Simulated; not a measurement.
# C₂H₄OSi: inputs that go wrong

Aim: try 3 inputs for C₂H₄OSi as typed, read how each ends, and find what has to change.

Method: the settings change from run to run; program: unnamed code, Gaussian basis.

**1. The molecule**

An earlier PBE0-D4 in a triple-zeta def2 set relaxation fixed the geometry.

8 atoms, charge 0, spin multiplicity 1.

Atoms are counted from 1 here; the program's logs count them from 0.

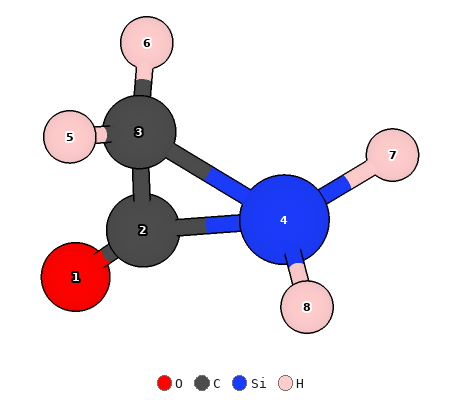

The geometry (oxygen red, carbon dark grey, silicon blue, hydrogen pink); atoms are numbered from 1 in the order of the file.

**2. Input 1**

in.yaml

```yaml
crystal:
  periodic: [false, false, false]
  atoms:
    - {symbol: O, position_ang: [-0.446367, 0.519830, 2.314671]}
    - {symbol: C, position_ang: [0.009733, 0.382685, 0.830994]}
    - {symbol: C, position_ang: [0.610860, 0.792834, -0.391770]}
    - {symbol: Si, position_ang: [-0.610404, -0.993699, -0.381457]}
    - {symbol: H, position_ang: [1.801252, 0.953460, -0.223412]}
    - {symbol: H, position_ang: [0.068535, 1.496417, -0.812378]}
    - {symbol: H, position_ang: [-1.752973, -0.769288, -1.325538]}
    - {symbol: H, position_ang: [0.512747, -1.963183, -0.542110]}
basis:
  gaussian: {orbitals: 6-31G, fitting: {mean_field: cc-pVTZ-jkfit}}
hamiltonian: {xc: {name: B3LYP5}}
relax: {f_tol: 0.001, max_steps: 2}
```

Command:

```console
$ dft run in.yaml --threads 2 --pin off --events-out ev --progress --plain --max-ram 4352MiB
```

Standard output:

```text
Functional definition: B3LYP5
  name "B3LYP5"
  cite "Stephens, Devlin, Chabalowski & Frisch, J. Phys. Chem. 98, 11623 (1994) doi:10.1021/j100096a001"
  cite "Becke, Phys. Rev. A 38, 3098 (1988) doi:10.1103/PhysRevA.38.3098"
  cite "Lee, Yang & Parr, Phys. Rev. B 37, 785 (1988) doi:10.1103/PhysRevB.37.785"
  cite "Vosko, Wilk & Nusair, Can. J. Phys. 58, 1200 (1980) doi:10.1139/p80-159"
  parameter a0 = 0.2
  parameter ax = 0.72
  parameter ac = 0.81
  exchange = (1 - a0 - ax)*slater_x + ax*b88_x + a0*exact_x
  correlation = (1 - ac)*vwn5_c + ac*lyp_c
478 factors; integrals over basis functions are off by at most 4.1e-3 eV
mean field evaluation 1: about -12044.3717 eV, gradient 5.6e1 eV
mean field evaluation 2: about -11933.8539 eV, gradient 1.6e2 eV
mean field evaluation 4: about -12050.1027 eV, gradient 2.6e1 eV
mean field evaluation 8: about -12052.0414 eV, gradient 1.2e0 eV
mean field evaluation 16: about -12052.0445 eV, gradient 7.7e-5 eV
mean field -12052.04454303 eV, -442.9044677871 hartree, gradient 4.6e-6 eV, S^2 0.000000; 0 other end points of the search recorded, 0 dependent functions left out
the calculation of the forces begins
reference -12052.04474356 eV, -442.9044751565 hartree; 19, 19 occupied and 29, 29 virtual orbitals, 478 factors
relax step   1: F+E_penalty+E_count = -12052.04454303 eV  Δ(F+E_penalty+E_count) = +0.000e0 eV  max|allowed force component| = 8.552e0 eV/Å  Δτ_max = 0.0000 Å  (30 SCF iters, accepted)
these checks for a lower state are left out or cut short: starts, cluster_reference, orbital_swaps, neighbouring_geometries, increment
478 factors; integrals over basis functions are off by at most 3.7e-3 eV
mean field -12054.63962810 eV, -442.9998354045 hartree, gradient 2.2e-5 eV, S^2 0.000000; 0 other end points of the search recorded, 0 dependent functions left out
the calculation of the forces begins
reference -12054.63982784 eV, -442.9998427450 hartree; 19, 19 occupied and 29, 29 virtual orbitals, 478 factors
relax step   2: F+E_penalty+E_count = -12054.63962810 eV  Δ(F+E_penalty+E_count) = -2.595e0 eV  max|allowed force component| = 7.530e0 eV/Å  Δτ_max = 0.1941 Å  (31 SCF iters, accepted)
Error: geometry relaxation did not converge after 2 steps: max|allowed force component| = 7.53e0 eV/Å (threshold 1.0e-3). Raise `relax.max_steps` over both its present limit and 2, loosen `relax.f_tol`, or start from a geometry closer to equilibrium. Where this run's directory can be resumed (`checkpoint.write`), a resume goes on for up to `relax.max_steps` more
```

Wall time 1.4 s (2 threads of Arm Neoverse V1, shared host).

Diagnosis: The run did not converge. The relaxation is allowed too few steps for its threshold. The start was also shaken off the relaxed geometry, so there is far to go. Its coordinates are also moved off the relaxed structure. Cure: raise relax.max_steps.

**3. Input 2**

in.yaml

```yaml
crystal:
  periodic: [false, false, false]
  atoms:
    - {symbol: O, position_ang: [-0.360305, 0.572334, 2.159886]}
    - {symbol: C, position_ang: [-0.242579, 0.260067, 1.017271]}
    - {symbol: C, position_ang: [0.581623, 0.683040, -0.164067]}
    - {symbol: Si, position_ang: [-0.436152, -0.888150, -0.462227]}
    - {symbol: H, position_ang: [1.661967, 0.728420, -0.033970]}
    - {symbol: H, position_ang: [0.186999, 1.567573, -0.668336]}
    - {symbol: H, position_ang: [-1.550894, -0.780890, -1.431178]}
    - {symbol: H, position_ang: [0.251443, -2.199593, -0.473179]}
basis:
  gaussian: {orbitals: pcseg-2}
total_charge: 4
hamiltonian: {xc: {name: B3LYP5}}
```

Same command.

Standard output:

```text
Functional definition: B3LYP5
  name "B3LYP5"
  cite "Stephens, Devlin, Chabalowski & Frisch, J. Phys. Chem. 98, 11623 (1994) doi:10.1021/j100096a001"
  cite "Becke, Phys. Rev. A 38, 3098 (1988) doi:10.1103/PhysRevA.38.3098"
  cite "Lee, Yang & Parr, Phys. Rev. B 37, 785 (1988) doi:10.1103/PhysRevB.37.785"
  cite "Vosko, Wilk & Nusair, Can. J. Phys. 58, 1200 (1980) doi:10.1139/p80-159"
  parameter a0 = 0.2
  parameter ax = 0.72
  parameter ac = 0.81
  exchange = (1 - a0 - ax)*slater_x + ax*b88_x + a0*exact_x
  correlation = (1 - ac)*vwn5_c + ac*lyp_c
965 factors; their error is unknown
mean field evaluation 1: about -11876.8593 eV, gradient 1.7e2 eV
mean field evaluation 2: about -10930.0377 eV, gradient 4.3e2 eV
mean field evaluation 4: about -11953.7833 eV, gradient 1.1e2 eV
mean field evaluation 8: about -11976.8732 eV, gradient 1.7e1 eV
mean field evaluation 16: about -11978.3440 eV, gradient 2.3e-4 eV
mean field -11978.36227996 eV, -440.1966945629 hartree, gradient 1.5e-5 eV, S^2 0.000000; 1 other end points of the search recorded, 0 dependent functions left out
reference -11978.36245818 eV, -440.1967011123 hartree; 17, 17 occupied and 163, 163 virtual orbitals, 965 factors
Total energy: -11978.36245818 eV, -440.1967011123 hartree
```

Wall time 7 s (2 threads of Arm Neoverse V1, shared host).

**Diagnosis.** The run converged, but a converged run isn't a right one. The charge is far from anything that the molecule holds. It asks for charge +4; the species has 0. Its energy belongs to another ion. To mend it, type the charge that the molecule really has.

**4. Input 3**

in.yaml

```yaml
crystal:
  periodic: [false, false, false]
  atoms:
    - {symbol: O, position_ang: [-0.360305, 0.572334, 2.159886]}
    - {symbol: C, position_ang: [-0.242579, 0.260067, 1.017271]}
    - {symbol: C, position_ang: [0.581623, 0.683040, -0.164067]}
    - {symbol: Si, position_ang: [-0.436152, -0.888150, -0.462227]}
    - {symbol: H, position_ang: [1.661967, 0.728420, -0.033970]}
    - {symbol: H, position_ang: [0.186999, 1.567573, -0.668336]}
    - {symbol: H, position_ang: [-1.550894, -0.780890, -1.431178]}
    - {symbol: H, position_ang: [0.251443, -2.199593, -0.473179]}
basis:
  gaussian: {orbitals: def2-mTZVPP, nuclear_model: gaussian}
total_charge: -1
magnetization: {spin_polarized: true, initial_magnetization: 1}
hamiltonian: {xc: {name: B2PLYP}}
multiplicity: 3
output: {forces: true}
```

Launched as before.

Standard output:

```text
Error: YAML parse error: error: line 17 column 1: unknown field `multiplicity`, expected one of crystal, accuracy, basis, kpoints, hamiltonian, magnetization, projection, total_charge, correlation, batch, efield, external_charges, scf, relax, neb, saddle, md, ramp, phonons, dielectric, real_time, elastic, magnetic_configurations, gw, evaluate, workflow, output, checkpoint, execution
  --> <input>:17:1
   |
15 | magnetization: {spin_polarized: true, initial_magnetization: 1}
16 | hamiltonian: {xc: {name: B2PLYP}}
17 | multiplicity: 3
   | ^ unknown field `multiplicity`, expected one of crystal, accuracy, basis, kpoints, hamiltonian, magnetization, projection, total_charge, correlation, batch, efield, external_charges, scf, relax, neb, saddle, md, ramp, phonons, dielectric, real_time, elastic, magnetic_configurations, gw, evaluate, workflow, output, checkpoint, execution
18 | output: {forces: true}
   |
```

It took 0.05 s on 2 threads of Arm Neoverse V1, shared host.

What is wrong: The program refused the input. The input holds a key that doesn't belong there. It also asks for charge -1 and multiplicity 2, another species or state than the molecule above. To mend it, remove the key, or spell it as the input reference has it, and set charge and spin to those of the species named.

**5. Summary**

```csv
input,level,ended,cause,time
1,B3LYP5/6-31G,not converged,the relaxation is allowed too few steps for its threshold,1.4 s
2,B3LYP5/pcseg-2,converged,the charge is far from anything that the molecule holds,7 s
3,B2PLYP/def2-mTZVPP,refused,the input holds a key that doesn't belong there,0.05 s
```

In words: 1 not converged, 1 converged, 1 refused. A refusal costs next to no computing time. The dangerous case is the input that converges on a wrong geometry, charge, spin, basis or grid: often only a look at the input shows it.
